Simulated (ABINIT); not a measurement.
# A GW chain in ABINIT: InS (Pnnm), part 2 of 3

Wanted: ground state, empty states, screening and self-energy for InS (Pnnm).

ABINIT 10.8.3; LDA and many-body steps on it, plane waves. Known limits of the many-body steps: not at the basis limit; no spin-orbit coupling; coarse k mesh.

So far. Step 2 (Ground state): The gap is indirect, with the least direct gap 0.79 eV higher.

The database entry behind the starting cell differs from later determinations by our own check (old, unrefined inner coordinates), so it need not match the best structure at ambient conditions.

### Step 3. Bands along the symmetry lines

Level of this step: DFT, LDA, plane waves, norm-conserving pseudopotentials (ABINIT).

The cheap functional maps the bands first; the places of the edges decide which points the dearer methods must see.

The input, run.abi:

```
acell 3*1.0 Angstrom
rprim 
  4.443000000000 0.000000000000 0.000000000000
  0.000000000000 10.642000000000 0.000000000000
  0.000000000000 0.000000000000 3.940000000000
ntypat 2
znucl 49 16
natom 8
typat 1 1 1 1 2 2 2 2
xred 
  0.125000000000 0.121000000000 0.000000000000
  0.875000000000 0.879000000000 0.000000000000
  0.625000000000 0.379000000000 0.500000000000
  0.375000000000 0.621000000000 0.500000000000
  0.995000000000 0.355000000000 0.000000000000
  0.005000000000 0.645000000000 0.000000000000
  0.495000000000 0.145000000000 0.500000000000
  0.505000000000 0.855000000000 0.500000000000
pp_dirpath "pseudos"
pseudos "In.upf, S.upf"
ecut 33
iscf -2
irdden 1
kptopt 0
nkpt 52
kpt 
  0.00000000 0.00000000 0.00000000
  0.12500000 0.00000000 0.00000000
  0.25000000 0.00000000 0.00000000
  0.37500000 0.00000000 0.00000000
  0.50000000 0.00000000 0.00000000
  0.50000000 0.12500000 0.00000000
  0.50000000 0.25000000 0.00000000
  0.50000000 0.37500000 0.00000000
  0.50000000 0.50000000 0.00000000
  0.37500000 0.50000000 0.00000000
  0.25000000 0.50000000 0.00000000
  0.12500000 0.50000000 0.00000000
  0.00000000 0.50000000 0.00000000
  0.00000000 0.37500000 0.00000000
  0.00000000 0.25000000 0.00000000
  0.00000000 0.12500000 0.00000000
  0.00000000 0.00000000 0.00000000
  0.00000000 0.00000000 0.12500000
  0.00000000 0.00000000 0.25000000
  0.00000000 0.00000000 0.37500000
  0.00000000 0.00000000 0.50000000
  0.12500000 0.00000000 0.50000000
  0.25000000 0.00000000 0.50000000
  0.37500000 0.00000000 0.50000000
  0.50000000 0.00000000 0.50000000
  0.50000000 0.12500000 0.50000000
  0.50000000 0.25000000 0.50000000
  0.50000000 0.37500000 0.50000000
  0.50000000 0.50000000 0.50000000
  0.37500000 0.50000000 0.50000000
  0.25000000 0.50000000 0.50000000
  0.12500000 0.50000000 0.50000000
  0.00000000 0.50000000 0.50000000
  0.00000000 0.37500000 0.50000000
  0.00000000 0.25000000 0.50000000
  0.00000000 0.12500000 0.50000000
  0.00000000 0.00000000 0.50000000
  0.50000000 0.00000000 0.00000000
  0.50000000 0.00000000 0.12500000
  0.50000000 0.00000000 0.25000000
  0.50000000 0.00000000 0.37500000
  0.50000000 0.00000000 0.50000000
  0.00000000 0.50000000 0.00000000
  0.00000000 0.50000000 0.12500000
  0.00000000 0.50000000 0.25000000
  0.00000000 0.50000000 0.37500000
  0.00000000 0.50000000 0.50000000
  0.50000000 0.50000000 0.00000000
  0.50000000 0.50000000 0.12500000
  0.50000000 0.50000000 0.25000000
  0.50000000 0.50000000 0.37500000
  0.50000000 0.50000000 0.50000000
istwfk *1
nband 61
nbdbuf 2
tolwfr 1e-08
nstep 40
prtwf 0
prtvol 0
indata_prefix "in"
outdata_prefix "out"
tmpdata_prefix "tmp"
```

Command:

```
OMP_NUM_THREADS=1 mpirun -n 4 abinit run.abi > log
```

Numbers of over 12 decimals in the logs are rounded to 6 here.

Output:

```text
.Version 10.8.3 of ABINIT. v10.8.2 released Aug 2026.

 Symmetries : space group Pn n m (# 58); Bravais oP (primitive ortho.)
[... echo of the input left out ...]
== DATASET  1 ==================================================================
-   mpi_nproc: 4, omp_nthreads: 1 (-1 if OMP is not activated)

--- !DatasetInfo
iteration_state: {dtset: 1, }
dimensions: {natom: 8, nkpt: 52, mband: 61, nsppol: 1, nspinor: 1, nspden: 1, mpw: 11428, }
cutoff_energies: {ecut:  33.0, pawecutdg:  -1.0, }
electrons: {nelect:   1.08000000E+02, charge:   0.00000000E+00, occopt:   1.00000000E+00, tsmear:   1.00000000E-02, }

 Real(R)+Recip(G) space primitive vectors, cartesian coordinates (Bohr,Bohr^-1):
 R(1)=  8.3960532  0.0000000  0.0000000  G(1)=  0.1191036  0.0000000  0.0000000
 R(2)=  0.0000000 20.1104654  0.0000000  G(2)=  0.0000000  0.0497254  0.0000000
 R(3)=  0.0000000  0.0000000  7.4455209  G(3)=  0.0000000  0.0000000  0.1343089
 Unit cell volume ucvol=  1.2571653E+03 bohr^3
 Angles (23,13,12)=  9.00000000E+01  9.00000000E+01  9.00000000E+01 degrees

 getcut: wavevector=  0.0000  0.0000  0.0000  ngfft=  45 108  40
         ecut(hartree)=     33.000   => boxcut(ratio)=   2.02654

--- Pseudopotential description ------------------------------------------------
- In Generated using ONCVPSP code by D. R. Hamann
- 49.00000  21.00000  180309                  znucl, zion, pspdat
12 -1012 2 -1 1894                            pspcod,pspxc,lmax,lloc,mmax
     nproj     2     2     2
  pspatm : epsatm=   33.93291270
         --- l  ekb(1:nproj) -->
             0    8.377455   -0.565121
             1    2.447487   -1.211193
             2   -3.400789   -0.970230
 pspatm: atomic psp has been read  and splines computed

- S Generated using ONCVPSP code by D. R. Hamann
- 16.00000   6.00000  180309                  znucl, zion, pspdat
12 -1012 2 -1 1132                            pspcod,pspxc,lmax,lloc,mmax
     nproj     2     2     2
  pspatm : epsatm=    8.64647033
         --- l  ekb(1:nproj) -->
[...]
pspatm: atomic psp has been read  and splines computed

--------------------------------------------------------------------------------

================================================================================
 prteigrs : about to open file out_EIG
 Non-SCF case, kpt    1 (  0.00000  0.00000  0.00000), residuals and eigenvalues=
  3.38E-09  5.82E-09  5.53E-09  3.12E-09  9.83E-09  6.58E-09  7.63E-09  1.63E-09
  5.73E-09  9.34E-09  1.73E-09  2.42E-09  9.10E-09  1.87E-09  8.14E-09  7.12E-09
  8.07E-09  1.76E-09  3.31E-09  4.21E-09  3.04E-09  5.90E-09  4.12E-09  8.01E-09
[...]
6.80E-09  2.92E-09  3.67E-09  1.08E-08  1.20E-05
 -4.0240E+00 -4.0239E+00 -4.0239E+00 -4.0239E+00 -2.5027E+00 -2.5027E+00
 -2.5027E+00 -2.5027E+00 -2.5024E+00 -2.5024E+00 -2.5024E+00 -2.5024E+00
 -2.5011E+00 -2.5011E+00 -2.5003E+00 -2.5003E+00 -3.4314E-01 -3.4029E-01
[...]
2.2449E-01  2.2449E-01  3.3675E-01  3.3675E-01  3.4830E-01  3.4830E-01
  4.1031E-01

--- !ResultsGS
iteration_state: {dtset: 1, }
comment   : Summary of ground state results
lattice_vectors:
- [  8.3960532,   0.0000000,   0.0000000, ]
- [  0.0000000,  20.1104654,   0.0000000, ]
- [  0.0000000,   0.0000000,   7.4455209, ]
lattice_lengths: [   8.39605,   20.11047,    7.44552, ]
lattice_angles: [ 90.000,  90.000,  90.000, ] # degrees, (23, 13, 12)
lattice_volume:   1.2571653E+03
convergence: {deltae:  0.000E+00, res2:  0.000E+00, residm:  9.990E-09, diffor:  0.000E+00, }
etotal    :  -8.41780827E+02
entropy   :   0.00000000E+00
fermie    :   1.86750392E-01
cartesian_stress_tensor: null
pressure_GPa: null
xred      :
- [  1.2500E-01,   1.2100E-01,   0.0000E+00, In]
- [  8.7500E-01,   8.7900E-01,   0.0000E+00, In]
- [  6.2500E-01,   3.7900E-01,   5.0000E-01, In]
- [  3.7500E-01,   6.2100E-01,   5.0000E-01, In]
- [  9.9500E-01,   3.5500E-01,   0.0000E+00,  S]
- [  5.0000E-03,   6.4500E-01,   0.0000E+00,  S]
- [  4.9500E-01,   1.4500E-01,   5.0000E-01,  S]
- [  5.0500E-01,   8.5500E-01,   5.0000E-01,  S]
cartesian_forces: null
force_length_stats: {min: null, max: null, mean: null, }

 Integrated electronic density in atomic spheres:
 ------------------------------------------------
 Atom  Sphere_radius  Integrated_density
[...]
================================================================================

 ----iterations are completed or convergence reached----

 Mean square residual over all n,k,spin=   50.976E-10; max=  99.898E-10
 reduced coordinates (array xred) for    8 atoms
[...]
0.495000000000      0.145000000000      0.500000000000
       0.505000000000      0.855000000000      0.500000000000

 cartesian coordinates (angstrom) at end:
    1      0.555375     1.287682     0.000000
    2      3.887625     9.354318     0.000000
    3      2.776875     4.033318     1.970000
[...]
7      2.199285     1.543090     1.970000
    8      2.243715     9.098910     1.970000
 length scales=  1.889726125908  1.889726125908  1.889726125908 bohr
              =  1.000000000000  1.000000000000  1.000000000000 angstroms
 prteigrs : about to open file out_EIG
 Eigenvalues (hartree) for nkpt=  52  k points:
 kpt#   1, nband= 61, wtk=  1.00000, kpt=  0.0000  0.0000  0.0000 (reduced coord)
[...]
kpt#   2, nband= 61, wtk=  1.00000, kpt=  0.1250  0.0000  0.0000 (reduced coord)
[...]
kpt#   3, nband= 61, wtk=  1.00000, kpt=  0.2500  0.0000  0.0000 (reduced coord)
[...]
kpt#  51, nband= 61, wtk=  1.00000, kpt=  0.5000  0.5000  0.3750 (reduced coord)
[...]
0.34121    0.34121    0.34207    0.34207    0.41420
 kpt#  52, nband= 61, wtk=  1.00000, kpt=  0.5000  0.5000  0.5000 (reduced coord)
[...]
-0.01441   -0.01441   -0.01154   -0.01154    0.04576    0.04576    0.05402    0.05402
   0.08956    0.08956    0.09038    0.09038    0.15473    0.15473    0.22449    0.22449
   0.33675    0.33675    0.34830    0.34830    0.41031

== END DATASET(S) ==============================================================
================================================================================

 -outvars: echo values of variables after computation  --------
            nband          61
             nkpt          52
          spgroup          58
 [... the other variables as echoed above ...]

 Calculation completed.
```

It took 3.8 min on 4 MPI ranks of Arm Neoverse V1, shared host; peak memory 0.89 GiB.

This step gave:

| Item | Value |
| --- | --- |
| gap | 0.5502 eV |
| k of the valence top | 0.375, 0, 0 |
| k of the conduction bottom | 0, 0.375, 0 |
| least direct gap | 1.364 eV |

The gap is 0.550 eV, −0.477 eV from the run before at this level.

Electronic bands along the path, in eV, zero at the top of the highest filled band:

| point | band 51 | band 52 | band 53 | band 54 | band 55 | band 56 | band 57 | band 58 |
| --- | --- | --- | --- | --- | --- | --- | --- | --- |
| Γ | -1.87 | -1.38 | -1.26 | -1.03 | 1.08 | 2.23 | 2.99 | 3.26 |
| X | -0.85 | -0.85 | -0.36 | -0.36 | 1.69 | 1.69 | 2.92 | 2.92 |
| S | -1.60 | -1.60 | -0.21 | -0.21 | 1.60 | 1.60 | 2.94 | 2.94 |
| Y | -1.50 | -1.50 | -1.18 | -1.18 | 0.87 | 0.87 | 3.37 | 3.37 |
| Γ | -1.87 | -1.38 | -1.26 | -1.03 | 1.08 | 2.23 | 2.99 | 3.26 |
| Z | -1.18 | -1.18 | -0.98 | -0.98 | 1.79 | 1.79 | 2.65 | 2.65 |
| U | -2.69 | -2.69 | -2.06 | -2.06 | 1.94 | 1.94 | 3.69 | 3.69 |
| R | -2.83 | -2.83 | -1.08 | -1.08 | 0.81 | 0.81 | 3.87 | 3.87 |
| T | -1.40 | -1.40 | -0.94 | -0.94 | 1.74 | 1.74 | 2.59 | 2.59 |
| Z | -1.18 | -1.18 | -0.98 | -0.98 | 1.79 | 1.79 | 2.65 | 2.65 |
| jump to X | -0.85 | -0.85 | -0.36 | -0.36 | 1.69 | 1.69 | 2.92 | 2.92 |
| U | -2.69 | -2.69 | -2.06 | -2.06 | 1.94 | 1.94 | 3.69 | 3.69 |
| jump to Y | -1.50 | -1.50 | -1.18 | -1.18 | 0.87 | 0.87 | 3.37 | 3.37 |
| T | -1.40 | -1.40 | -0.94 | -0.94 | 1.74 | 1.74 | 2.59 | 2.59 |
| jump to S | -1.60 | -1.60 | -0.21 | -0.21 | 1.60 | 1.60 | 2.94 | 2.94 |
| R | -2.83 | -2.83 | -1.08 | -1.08 | 0.81 | 0.81 | 3.87 | 3.87 |

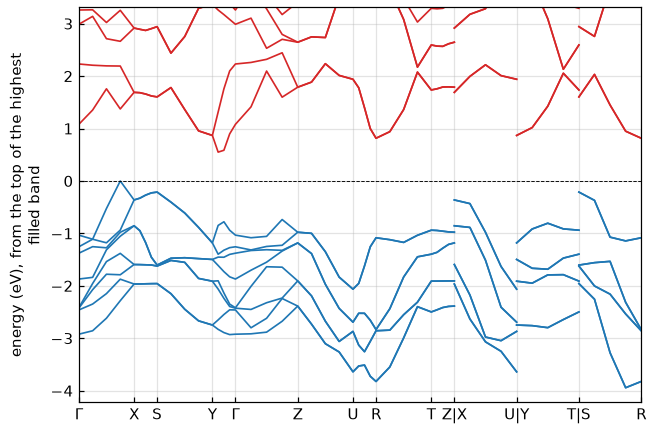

Electronic bands along the path; lines of filled and empty bands in two colours.

### Step 4. Empty states on the mesh, 4×1×4 mesh, 166 bands

The sums over transitions need many empty states on a uniform mesh; this step solves for them.

The input, run.abi:

```
acell 3*1.0 Angstrom
rprim 
  4.443000000000 0.000000000000 0.000000000000
  0.000000000000 10.642000000000 0.000000000000
  0.000000000000 0.000000000000 3.940000000000
ntypat 2
znucl 49 16
natom 8
typat 1 1 1 1 2 2 2 2
xred 
  0.125000000000 0.121000000000 0.000000000000
  0.875000000000 0.879000000000 0.000000000000
  0.625000000000 0.379000000000 0.500000000000
  0.375000000000 0.621000000000 0.500000000000
  0.995000000000 0.355000000000 0.000000000000
  0.005000000000 0.645000000000 0.000000000000
  0.495000000000 0.145000000000 0.500000000000
  0.505000000000 0.855000000000 0.500000000000
pp_dirpath "pseudos"
pseudos "In.upf, S.upf"
ecut 33
ngkpt 4 1 4
nshiftk 1
shiftk 0 0 0
kptopt 1
chksymbreak 0
iscf -2
irdden 1
istwfk *1
nband 166
nbdbuf 14
tolwfr 1e-09
nstep 60
prtvol 0
indata_prefix "in"
outdata_prefix "out"
tmpdata_prefix "tmp"
```

Output:

```text
.Version 10.8.3 of ABINIT. v10.8.2 released Aug 2026.

 Symmetries : space group Pn n m (# 58); Bravais oP (primitive ortho.)
[... echo of the input left out ...]
== DATASET  1 ==================================================================
-   mpi_nproc: 4, omp_nthreads: 1 (-1 if OMP is not activated)

--- !DatasetInfo
iteration_state: {dtset: 1, }
dimensions: {natom: 8, nkpt: 9, mband: 166, nsppol: 1, nspinor: 1, nspden: 1, mpw: 11428, }
cutoff_energies: {ecut:  33.0, pawecutdg:  -1.0, }
electrons: {nelect:   1.08000000E+02, charge:   0.00000000E+00, occopt:   1.00000000E+00, tsmear:   1.00000000E-02, }

 Real(R)+Recip(G) space primitive vectors, cartesian coordinates (Bohr,Bohr^-1):
 R(1)=  8.3960532  0.0000000  0.0000000  G(1)=  0.1191036  0.0000000  0.0000000
 R(2)=  0.0000000 20.1104654  0.0000000  G(2)=  0.0000000  0.0497254  0.0000000
 R(3)=  0.0000000  0.0000000  7.4455209  G(3)=  0.0000000  0.0000000  0.1343089
 Unit cell volume ucvol=  1.2571653E+03 bohr^3
 Angles (23,13,12)=  9.00000000E+01  9.00000000E+01  9.00000000E+01 degrees

 getcut: wavevector=  0.0000  0.0000  0.0000  ngfft=  45 108  40
         ecut(hartree)=     33.000   => boxcut(ratio)=   2.02654

--- Pseudopotential description ------------------------------------------------
- In Generated using ONCVPSP code by D. R. Hamann
- 49.00000  21.00000  180309                  znucl, zion, pspdat
12 -1012 2 -1 1894                            pspcod,pspxc,lmax,lloc,mmax
     nproj     2     2     2
  pspatm : epsatm=   33.93291270
         --- l  ekb(1:nproj) -->
             0    8.377455   -0.565121
             1    2.447487   -1.211193
             2   -3.400789   -0.970230
 pspatm: atomic psp has been read  and splines computed

- S Generated using ONCVPSP code by D. R. Hamann
- 16.00000   6.00000  180309                  znucl, zion, pspdat
12 -1012 2 -1 1132                            pspcod,pspxc,lmax,lloc,mmax
     nproj     2     2     2
  pspatm : epsatm=    8.64647033
         --- l  ekb(1:nproj) -->
[...]
pspatm: atomic psp has been read  and splines computed

--------------------------------------------------------------------------------

================================================================================
 prteigrs : about to open file out_EIG
 Non-SCF case, kpt    1 (  0.00000  0.00000  0.00000), residuals and eigenvalues=
  5.50E-10  7.27E-10  5.08E-10  5.04E-10  3.57E-10  4.96E-10  3.47E-10  4.55E-10
  5.61E-10  8.02E-10  4.77E-10  7.10E-10  2.57E-10  7.80E-10  1.48E-10  2.30E-10
  2.86E-10  4.41E-10  4.36E-10  3.62E-10  3.43E-10  3.16E-10  3.13E-10  3.52E-10
[...]
6.38E-06  1.29E-05  5.08E-06  1.20E-04  3.51E-05  1.59E-04
 -4.0240E+00 -4.0239E+00 -4.0239E+00 -4.0239E+00 -2.5027E+00 -2.5027E+00
 -2.5027E+00 -2.5027E+00 -2.5024E+00 -2.5024E+00 -2.5024E+00 -2.5024E+00
[...]
1.4321E+00  1.4372E+00  1.4373E+00  1.4402E+00  1.4505E+00  1.4590E+00
  1.4645E+00  1.4814E+00  1.4883E+00  1.4908E+00
 prteigrs : prtvol=0 or 1, do not print more k-points.

--- !ResultsGS
iteration_state: {dtset: 1, }
comment   : Summary of ground state results
lattice_vectors:
- [  8.3960532,   0.0000000,   0.0000000, ]
- [  0.0000000,  20.1104654,   0.0000000, ]
- [  0.0000000,   0.0000000,   7.4455209, ]
lattice_lengths: [   8.39605,   20.11047,    7.44552, ]
lattice_angles: [ 90.000,  90.000,  90.000, ] # degrees, (23, 13, 12)
lattice_volume:   1.2571653E+03
convergence: {deltae:  0.000E+00, res2:  0.000E+00, residm:  9.940E-10, diffor:  0.000E+00, }
etotal    :  -8.41780827E+02
entropy   :   0.00000000E+00
fermie    :   1.86750392E-01
cartesian_stress_tensor: null
pressure_GPa: null
xred      :
- [  1.2500E-01,   1.2100E-01,   0.0000E+00, In]
- [  8.7500E-01,   8.7900E-01,   0.0000E+00, In]
- [  6.2500E-01,   3.7900E-01,   5.0000E-01, In]
- [  3.7500E-01,   6.2100E-01,   5.0000E-01, In]
- [  9.9500E-01,   3.5500E-01,   0.0000E+00,  S]
- [  5.0000E-03,   6.4500E-01,   0.0000E+00,  S]
- [  4.9500E-01,   1.4500E-01,   5.0000E-01,  S]
- [  5.0500E-01,   8.5500E-01,   5.0000E-01,  S]
cartesian_forces: null
force_length_stats: {min: null, max: null, mean: null, }

 Integrated electronic density in atomic spheres:
 ------------------------------------------------
 Atom  Sphere_radius  Integrated_density
[...]
================================================================================

 ----iterations are completed or convergence reached----

 Mean square residual over all n,k,spin=   44.159E-11; max=  99.405E-11
 reduced coordinates (array xred) for    8 atoms
[...]
0.495000000000      0.145000000000      0.500000000000
       0.505000000000      0.855000000000      0.500000000000

 cartesian coordinates (angstrom) at end:
    1      0.555375     1.287682     0.000000
    2      3.887625     9.354318     0.000000
[...]
7      2.199285     1.543090     1.970000
    8      2.243715     9.098910     1.970000
 length scales=  1.889726125908  1.889726125908  1.889726125908 bohr
              =  1.000000000000  1.000000000000  1.000000000000 angstroms
 prteigrs : about to open file out_EIG
 Eigenvalues (hartree) for nkpt=   9  k points:
 kpt#   1, nband=166, wtk=  0.06250, kpt=  0.0000  0.0000  0.0000 (reduced coord)
[...]
1.29413    1.31252    1.32434    1.33151    1.33630    1.35928    1.36247    1.37440
   1.37468    1.38113    1.41123    1.42471    1.43208    1.43723    1.43730    1.44025
   1.45050    1.45904    1.46447    1.48141    1.48830    1.49085
 prteigrs : prtvol=0 or 1, do not print more k-points.

== END DATASET(S) ==============================================================
================================================================================

 -outvars: echo values of variables after computation  --------
            nband         166
             nkpt           9
          spgroup          58
 [... the other variables as echoed above ...]

 Calculation completed.
```

Wall time 3.6 min (4 MPI ranks); peak memory 0.67 GiB; 15 min of CPU time.

Numbers from this step:

- gap: 1.442 eV
- k of the valence top: 0.5, 0, 0
- k of the conduction bottom: 0, 0, 0
- least direct gap: 2.052 eV
- k points computed: 9
- lowest point of the top converged band, above the valence top: 30.88 eV

On this mesh the gap is 1.442 eV. The earlier step found 1.027 eV, so this mesh misses an edge.

[end of part 2 of 3]

[Paths, hosts, dates, memory and timing lines, banners, echoed tables and standing remarks are left out of the program output.]

[Logs are printed without paths, hosts, clocks, repeated set-up lines and the standing remarks that a program may print on its own settings, such as how far it seeks lower states.]

[Runs of the session that timed out or met a known fault of the program may be left out.]

[Hosts, paths, dates, database ids (printed as entryN), source tags and the programs' standing remarks are cut or masked in the printed files.]

[G0W0 gaps are taken among the corrected bands and points alone; a level outside them can change the order at an edge.]

[Where the unnamed code stands beside ABINIT at settings called matched, ABINIT's density can come from a denser mesh and the files from another edition; pairs whose starting gaps differed by over 0.03 eV were left out, so agreement reads better than it is.]
